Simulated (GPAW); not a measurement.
# Core-hole calculation of the S K edge in HfS2 (P-3m1), part 2 of 3

What does one-electron theory with a core hole give for the S K edge of HfS2 (P-3m1)?

GPAW 26.7.0; X-ray absorption from dipole matrix elements to empty bands, plane-wave PAW PBE.

So far. Step 2 (The field without a hole): The mesh shows a gap of 1.19 eV, so the hole is first treated in a charged cell, without the excited electron. Step 3 (Spectrum without a core hole, S atom 2): Main maxima below 24 eV (height): 1.2 eV (0.85), 2.4 eV (1.08), 4.5 eV (1.44), 6.6 eV (1.40), 9.9 eV (1.56) and 15.9 eV (0.93). A K edge sees empty p states; the first features are S p mixed into the empty d states of the Hf neighbours, and the broad ones above probably into the cations' higher empty bands.

## Step 5: Spectrum with FCH, S atom 2

The holes are 7.1 Å apart. In GPAW the data set carries the hole's charge, so charge=0 means a charged cell and charge=-1 a neutral one. The excited electron is left out and a uniform background balances the charge. After the field has converged, empty bands are computed with the density fixed and the dipole matrix elements are summed.

xas.py reads:

```python
import numpy as np
from ase import Atoms
from ase.parallel import parprint, paropen
from gpaw import GPAW, PW, FermiDirac, Mixer, MixerDif, setup_paths
from gpaw.test import gen
setup_paths.insert(0, '.')
gen('S', name='fch1s', xcname='PBE', corehole=(1, 0, 1), write_xml=True)
from gpaw.mpi import world
world.barrier()

atoms = Atoms('Hf4S8',
    cell=[[-3.63966418, 0, -6.05556247],
     [3.63966418, 0, -6.05556247],
     [3.63966418, -6.30408328, 0]],
    scaled_positions=[[0, 0, 0],
     [0, 0, 0.5],
     [0.5, 0.5, 0],
     [0.5, 0.5, 0.5],
     [0.71530936, 0.04864269, 0.66666667],
     [0.71530936, 0.04864269, 0.16666667],
     [0.21530936, 0.54864269, 0.66666667],
     [0.21530936, 0.54864269, 0.16666667],
     [0.28469064, 0.95135731, 0.83333333],
     [0.28469064, 0.95135731, 0.33333333],
     [0.78469064, 0.45135731, 0.83333333],
     [0.78469064, 0.45135731, 0.33333333]],
    pbc=True)
atoms.calc = calc = GPAW(legacy_gpaw=True, mode=PW(430), xc='PBE', setups={4: 'fch1s'},
    kpts={'size': (3, 3, 3), 'gamma': True}, occupations=FermiDirac(0.02),
    charge=0, mixer=Mixer(0.1, 5, 50), maxiter=150,
    convergence={'density': 0.0001}, txt='scf.txt')
energy = atoms.get_potential_energy() + calc.get_reference_energy()
ef = calc.get_fermi_level()
out = dict(energy=energy, fermi=ef, forces=atoms.get_forces().tolist())
parprint(f'all-electron energy {energy:.4f} eV, Fermi level {ef:.4f} eV')
ev = np.array([[calc.get_eigenvalues(k, s) for k in range(len(calc.get_ibz_k_points()))] for s in range(calc.get_number_of_spins())])
out['homo'], out['lumo'], out['counts'] = ev[ev < ef].max(), ev[ev > ef].min(), sorted(set((ev < ef).sum((0, 2)).tolist()))
out['filled'] = (ev[:, 0] < ef).sum(1).tolist()

from ase.units import Ha
from gpaw.xas import dipole_matrix_elements
nb = int(calc.get_number_of_electrons() / 2) + 188
top, nb = nb, nb + 8 + nb // 12
nscf = calc.fixed_density(kpts={'size': (3, 3, 3), 'gamma': True}, nbands=nb,
    convergence={'bands': top, 'eigenstates': 1e-5}, maxiter=60, txt='nscf.txt')
cell = atoms.cell.array
ops = [cell.T @ U.T @ np.linalg.inv(cell.T) for U in nscf.wfs.kd.symmetry.op_scc]
filled = [48]  # bands filled in the ground state, by spin
E = np.arange(-6, 34, 0.1)
fwhm = np.interp(E, [4, 25], [0.9, 3.5])
Y, X, zero, highest = 0, 0, 1e9, 1e9
for spin in range(nscf.get_number_of_spins()):
    wfs = nscf.wfs
    A = dipole_matrix_elements(wfs.setups[4])
    eps = np.zeros((wfs.kd.nibzkpts, nb))
    d = np.zeros((3, A.shape[1], wfs.kd.nibzkpts, nb), complex)
    for kpt in wfs.kpt_u:
        if kpt.s == spin and 4 in kpt.P_ani:
            eps[kpt.k] = kpt.eps_n * Ha
            d[:, :, kpt.k] = (kpt.weight * wfs.nspins / 2) ** 0.5 * np.inner(A, kpt.P_ani[4])
    world.sum(eps)
    world.sum(d)
    T = np.einsum('amkn,bmkn->abkn', d, d.conj()).real
    T = sum(np.einsum('ai,ijkn,bj->abkn', R, T, R) for R in ops) / len(ops)
    empty = np.ones_like(eps, bool) & (np.arange(nb) >= filled[spin])
    zero, highest = min(zero, eps[empty].min()), min(highest, eps[:, top - 1].min())
    lines = [(eps, T, empty)] if spin == 0 else lines + [(eps, T, empty)]
for eps, T, empty in lines:
    f = np.einsum('aakn->akn', T).reshape(3, -1)
    x = eps.ravel() - zero
    w = np.interp(x, E, fwhm) / 2.35482
    g = np.exp(-0.5 * ((E[:, None] - x) / w) ** 2) / (w * (2 * np.pi) ** 0.5)
    Y = Y + (f * empty.ravel()) @ g.T
    X = X + (f * ~empty.ravel()) @ g.T
out.update(E=E.round(2).tolist(), xas=Y.tolist(), xes=X.tolist(), zero=zero, valid=highest - zero, nk=len(eps), nb=nb)
for i in range(0, len(E), 10):
    parprint(f'{E[i]:7.2f}', *(f'{v:10.3e}' for v in Y[:, i]))
import json
with paropen('out.json', 'w') as f:
    json.dump(out, f)
```

Command:

```console
$ OMP_NUM_THREADS=1 mpirun -n 4 gpaw python xas.py
```

Numbers of over 12 decimals in the logs are rounded to 6 here.

The program printed:

```text
Input parameters:
  convergence: {density: 0.0001}
  kpts: {gamma: True,
         size: (3, 3, 3)}
  maxiter: 150
  mixer: {backend: pulay,
          beta: 0.1,
          method: separate,
          nmaxold: 5,
          weight: 50}
  mode: {ecut: 430.0,
         name: pw}
  occupations: {fixmagmom: False,
                name: fermi-dirac,
                width: 0.02}
  setups: {4: fch1s}
  xc: PBE

Initialize ...

[... PAW data sets ...]

Reference energy: -1723911.274453  # eV

Spin-paired calculation

[... convergence settings ...]
Symmetries present (total): 2
  [... symmetry matrices ...]

27 k-points: 3 x 3 x 3 Monkhorst-Pack grid
10 k-points in the irreducible part of the Brillouin zone
       k-points in crystal coordinates                weights
   0:     0.00000000    0.00000000    0.00000000          1/27
   1:     0.00000000    0.00000000    0.33333333          2/27
   2:     0.33333333   -0.33333333   -0.33333333          2/27
   3:     0.33333333   -0.33333333    0.33333333          4/27
   4:     0.33333333    0.00000000   -0.33333333          4/27
   5:     0.33333333    0.00000000    0.00000000          4/27
   6:     0.33333333    0.00000000    0.33333333          4/27
   7:     0.33333333    0.33333333   -0.33333333          2/27
   8:     0.33333333    0.33333333    0.00000000          2/27
   9:     0.33333333    0.33333333    0.33333333          2/27

Wave functions: Plane wave expansion
  Cutoff energy: 430.000 eV
  Number of coefficients (min, max): 5605, 5653
  Pulay-stress correction: 0.000000 eV/Ang^3 (de/decut=0.000000)
  Using FFTW library
  Wavefunction extrapolation:
    Improved wavefunction reuse through dual PAW basis

Occupation numbers: Fermi-Dirac:
  width: 0.0200  # eV

Eigensolver
   Davidson(niter=2)

Densities:
  Coarse grid: 35*35*35 grid
  Fine grid: 70*70*70 grid
  Total Charge: 1.000000

Density mixing:
  Method: separate
  Backend: pulay
  Linear mixing parameter: 0.1
  old densities: 5
  Width of damping distribution: 1.1
  Damping of long wavelength oscillations: 50

[... Hamiltonian set-up ...]
Number of atoms: 12
Number of atomic orbitals: 84
Number of bands in calculation: 62
Number of valence electrons: 96
Bands to converge: occupied

... initialized

Initializing position-dependent things.

Density initialized from atomic densities
Creating initial wave functions:
  62 bands from LCAO basis set

               Hf

                  Hf

          S        S
               Hf
            S        S
                  Hf
              S        S

                S        S

Atomic positions and initial magnetic moments

Positions:
   0 Hf     0.000000    0.000000    0.000000    ( 0.0000,  0.0000,  0.0000)
   1 Hf     1.819832   -3.152042    0.000000    ( 0.0000,  0.0000,  0.0000)
   2 Hf     0.000000    0.000000   -6.055562    ( 0.0000,  0.0000,  0.0000)
   3 Hf     1.819832   -3.152042   -6.055562    ( 0.0000,  0.0000,  0.0000)
   4 S      0.000000   -4.202722   -4.626159    ( 0.0000,  0.0000,  0.0000)
   5 S     -1.819832   -1.050681   -4.626159    ( 0.0000,  0.0000,  0.0000)
   6 S      3.639664   -4.202722   -4.626159    ( 0.0000,  0.0000,  0.0000)
   7 S      1.819832   -1.050681   -4.626159    ( 0.0000,  0.0000,  0.0000)
   8 S      5.459496   -5.253403   -7.484966    ( 0.0000,  0.0000,  0.0000)
   9 S      3.639664   -2.101361   -7.484966    ( 0.0000,  0.0000,  0.0000)
  10 S      1.819832   -5.253403   -7.484966    ( 0.0000,  0.0000,  0.0000)
  11 S     -0.000000   -2.101361   -7.484966    ( 0.0000,  0.0000,  0.0000)

Unit cell:
           periodic     x           y           z      points  spacing
  1. axis:    yes   -3.639664    0.000000   -6.055562    35     0.1598
  2. axis:    yes    3.639664    0.000000   -6.055562    35     0.1598
  3. axis:    yes    3.639664   -6.304083    0.000000    35     0.1801

  Lengths:   7.065196   7.065196   7.279328
  Angles:   75.073660 104.926340  62.015504

Effective grid spacing dv^(1/3) = 0.1864

iter:   1  -104.297289
iter:   2  -102.304012   -0.90  -1.05
iter:   3   -99.293561   -0.60  -1.12
iter:   4   -99.167071   -1.21  -1.36
iter:   5   -99.429590   -1.48  -1.48
iter:   6   -99.387097   -1.24  -1.71
iter:   7   -99.236205   -1.91  -1.91
iter:   8   -99.211275   -3.41  -2.16
iter:   9   -99.204546c  -2.42  -2.38
iter:  10   -99.197154c  -3.15  -2.50
iter:  11   -99.196853c  -4.54  -3.00
iter:  12   -99.196801c  -5.16  -3.14
iter:  13   -99.196713c  -5.05  -3.31
iter:  14   -99.196740c  -5.10  -3.42
iter:  15   -99.196691c  -5.92  -3.45
iter:  16   -99.196682c  -6.21  -3.63
iter:  17   -99.196678c  -6.38  -3.75
iter:  18   -99.196676c  -6.24  -4.14c
iter:  19   -99.196675c  -7.72c -4.40c

Converged after 19 iterations.

Dipole moment: (-0.693172, -0.233985, 0.661012) |e|*Ang

Energy contributions relative to reference atoms: (reference = -1723911.274453)

Kinetic:        +61.444305
Potential:      -90.867573
External:        +0.000000
XC:             -68.313636
Entropy (-ST):   -0.000000
Local:           -1.459771
SIC:             +0.000000
--------------------------
Free energy:    -99.196675
Extrapolated:   -99.196675

Showing only first 2 kpts
 Kpt  Band  Eigenvalues  Occupancy
  0    46      4.68552    2.00000
  0    47      4.70272    2.00000
  0    48      5.91239    0.00000
  0    49      5.99874    0.00000

  1    46      4.16224    2.00000
  1    47      4.67957    2.00000
  1    48      6.24062    0.00000
[...]
Fermi level: 5.21955

Gap: 1.210 eV
Transition (v -> c):
  (s=0, k=0, n=47, [0.00, 0.00, 0.00]) -> (s=0, k=0, n=48, [0.00, 0.00, 0.00])
No difference between direct/indirect transitions

Forces in eV/Ang:
  0 Hf    0.00000   -1.46738   -0.81918
  1 Hf   -1.25440    0.74365   -0.81789
  2 Hf    0.00000   -0.01516    0.11262
  3 Hf    1.25440    0.74365   -0.81789
  4 S     0.00000   -0.00629    1.37999
  5 S    -0.10240   -0.04655    0.27450
  6 S     0.00000    0.10646    0.27201
  7 S     0.10240   -0.04655    0.27450
  8 S     0.32642    0.17286   -0.00600
  9 S     0.00000    0.01222    0.14314
 10 S    -0.32642    0.17286   -0.00600
 11 S     0.00000   -0.36970    0.01144
Scalar-relativistic atomic PBE calculation for S (Sulfur, Z=16)
Core hole in 1s state (1s occupation: 1.0)
450 radial gridpoints.
|------------------------------------------------|
|------------------------------------------------|
[... the atom generator's iteration count ...]

Energy contributions:
-------------------------
Kinetic:     +308.185547
XC:           -20.950884
Potential:   -594.586668
-------------------------
Total:       -307.352006

state      eigenvalue         ekin         rmax
-----------------------------------------------
1s^1.0 :   -94.934283   126.064227        0.062
2s^2.0 :    -9.388817    20.721762        0.372
2p^6.0 :    -7.534702    20.423216        0.303
3s^2.0 :    -1.143740     3.483173        1.293
3p^4.0 :    -0.718992     2.793039        1.390
-----------------------------------------------
(units: Bohr and Hartree)

Generating PAW setup
Kinetic energy of the core from tauc = 290.824512
Cutoffs:
rc(s)=1.840
rc(p)=1.850
rc(d)=1.700
rc(vbar)=1.720
rc(comp)=1.430
rc(nct)=1.850

Kinetic energy of the core states: 290.047046
Charge: 1.0
Core electrons: 9.0
Valence electrons: 6.0
Pseudo-core charge: 0.024184
Shape function alpha=4.890
Pseudo-electron charge 6.375793
state    eigenvalue         norm
--------------------------------
3s(2) :    -1.143740     1.241181
*s    :    -0.143740
3p(4) :    -0.718992     0.967312
*p    :     0.281008
*d    :     0.000000
--------------------------------

Diagonalizing with gridspacing h=0.050

state   all-electron     PAW
-------------------------------
3s:      -1.143740    -1.144551
3p:      -0.718992    -0.719674
*d:                   -0.150764
*f:                   -0.016520
-------------------------------
all-electron energy -1724010.4711 eV, Fermi level 5.2196 eV
[...]
31.00  3.046e-06  3.041e-06  2.917e-06
  32.00  3.392e-06  3.374e-06  3.064e-06
  33.00  3.406e-06  3.389e-06  3.138e-06
```

It took 4.1 min on 4 MPI ranks of Intel Xeon Platinum 8259CL at 2.50GHz (Skylake/Cascade Lake), shared host; peak memory 0.38 GiB.

The S K spectrum, S atom 2, full core hole (charged cell) (energy from the lowest empty level; intensity scaled to a mean of 1 over the first 20 eV; polarised curves are means over the symmetry-equivalent atoms):

```csv
E (eV),isotropic,ε ⊥ c,ε ∥ c
-2.0,0.00,0.00,0.00
-0.5,0.03,0.01,0.08
1.0,0.85,0.80,0.95
2.5,0.92,0.86,1.04
4.0,1.98,2.42,1.09
5.5,1.02,0.92,1.21
7.0,1.16,1.29,0.90
8.5,1.29,1.23,1.40
10.0,1.45,1.56,1.24
11.5,0.84,0.84,0.84
13.0,0.62,0.61,0.64
14.5,0.83,0.87,0.76
16.0,0.91,0.88,0.98
17.5,0.93,0.82,1.14
19.0,0.94,0.94,0.95
20.5,0.94,0.98,0.85
22.0,0.81,0.80,0.84
23.5,0.75,0.72,0.80
25.0,0.80,0.82,0.78
26.5,0.84,0.86,0.80
28.0,0.86,0.84,0.89
29.5,1.00,0.97,1.06
31.0,1.27,1.29,1.24
```

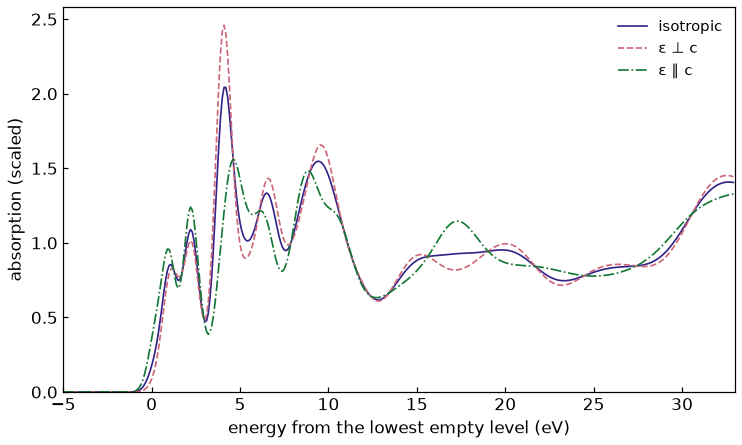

The S K edge, S atom 2, full core hole (charged cell): main maxima at 4.1, 6.5 and 9.4 eV.

Main maxima below 24 eV (height): 1.1 eV (0.85), 2.2 eV (1.09), 4.1 eV (2.04), 6.5 eV (1.33), 9.4 eV (1.55) and 19.8 eV (0.95). 

The hole costs E(hole) − E(ground) = 2476.54 eV, and the lowest empty level of the hole cell on the spectrum's mesh lies at 5.91 eV, which puts the zero at 2482.45 eV. One term is added: -16.94 eV, since the hole is spin-paired here and a spin-polarised one costs that much less in the free atom (computed apart). The photon energy is then 2465.51 eV. The functional and the charged cell's background leave an error of a few eV in such absolute values.

## Step 6: Spectrum with XCH, S atom 2

The holes are 7.1 Å apart. In GPAW the data set carries the hole's charge, so charge=0 means a charged cell and charge=-1 a neutral one. The excited electron is kept in the cell, where it fills the lowest empty states and screens the hole. After the field has converged, empty bands are computed with the density fixed and the dipole matrix elements are summed.

Changed against the first core-hole run: core hole to XCH, with the smearing that suits a partly filled band.

Changes to xas.py since step 5:

```diff
@@ -28,4 +28,4 @@
 atoms.calc = calc = GPAW(legacy_gpaw=True, mode=PW(430), xc='PBE', setups={4: 'fch1s'},
-    kpts={'size': (3, 3, 3), 'gamma': True}, occupations=FermiDirac(0.02),
-    charge=0, mixer=Mixer(0.1, 5, 50), maxiter=150,
+    kpts={'size': (3, 3, 3), 'gamma': True}, occupations=FermiDirac(0.04),
+    charge=-1, mixer=Mixer(0.1, 5, 50), maxiter=150,
     convergence={'density': 0.0001}, txt='scf.txt')
```

The program printed:

```text
Input parameters:
  charge: -1
  convergence: {density: 0.0001}
  kpts: {gamma: True,
         size: (3, 3, 3)}
  maxiter: 150
  mixer: {backend: pulay,
          beta: 0.1,
          method: separate,
          nmaxold: 5,
          weight: 50}
  mode: {ecut: 430.0,
         name: pw}
  occupations: {fixmagmom: False,
                name: fermi-dirac,
                width: 0.04}
  setups: {4: fch1s}
  xc: PBE

[...]
*p    :     0.281008
*d    :     0.000000
--------------------------------

Diagonalizing with gridspacing h=0.050

state   all-electron     PAW
-------------------------------
3s:      -1.143740    -1.144551
3p:      -0.718992    -0.719674
*d:                   -0.150764
*f:                   -0.016520
-------------------------------
all-electron energy -1724004.3801 eV, Fermi level 6.2103 eV
[...]
32.00  3.394e-06  3.375e-06  3.056e-06
  33.00  3.401e-06  3.386e-06  3.137e-06
[key lines of the parts left out:]
Converged after 19 iterations.
Dipole moment: (-0.685268, -0.230378, 0.666920) |e|*Ang
Free energy:    -93.123907
Fermi level: 6.21027
```

Elapsed: 4.2 min, on 4 MPI ranks; peak memory 0.38 GiB; 17 min of CPU time.

```
E (eV)  first run  this run
  -2.0       0.00      0.00
  -1.0       0.00      0.00
   0.0       0.18      0.17
   1.0       0.85      0.82
   2.0       1.00      0.95
   3.0       0.47      0.51
   4.0       1.98      1.80
   5.0       1.14      1.19
   6.0       1.17      1.25
   7.0       1.16      1.16
   8.0       1.05      1.14
   9.0       1.49      1.51
  10.0       1.45      1.41
  11.0       1.03      0.99
  12.0       0.71      0.69
  13.0       0.62      0.63
  14.0       0.76      0.77
  15.0       0.88      0.89
  16.0       0.91      0.92
  17.0       0.92      0.93
  18.0       0.93      0.93
  19.0       0.94      0.94
  20.0       0.95      0.94
  21.0       0.91      0.89
  22.0       0.81      0.79
  23.0       0.75      0.74
  24.0       0.76      0.76
  25.0       0.80      0.80
  26.0       0.83      0.83
  27.0       0.84      0.84
  28.0       0.86      0.86
  29.0       0.93      0.93
  30.0       1.09      1.09
  31.0       1.27      1.27
  32.0       1.39      1.38
```

The scaled spectrum changes by 4 % r.m.s. The highest intensity below 16 eV goes from 4.1 eV (2.04) to 4.2 eV (1.93).

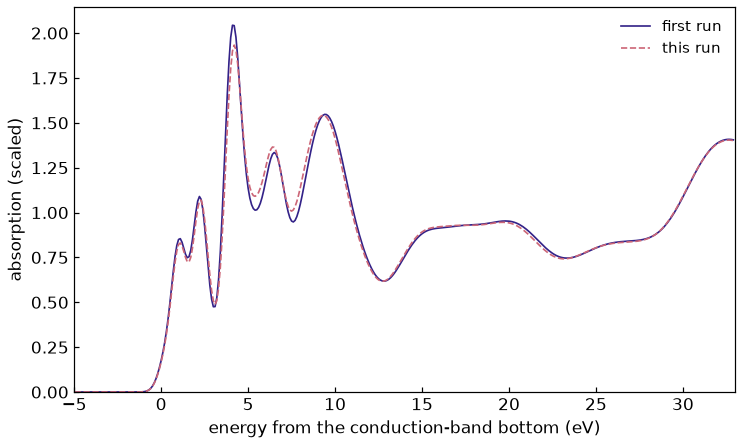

The effect of the change (core hole to XCH).

The photon energy of the zero moves by +0.18 eV.

(Continued in part 3 of 3.)

[Banner, clock and machine lines of the logs are left out without a mark of their own.]

[Logs are printed without paths, hosts, clocks, repeated set-up lines and the standing remarks that a program may print on its own settings, such as how far it seeks lower states.]

[Hosts, paths, dates, database ids (printed as entryN), source tags and the programs' standing remarks are cut or masked in the printed files.]

[Lists of maxima count a maximum above −3 eV only where it reaches 4 % of the highest in the window and stands out from its surroundings by 2 % of it (1.5 % where it reaches 55 %); shoulders and weaker maxima are passed over, and of the rest the first, up to two pre-edge ones and the few strongest are named.]
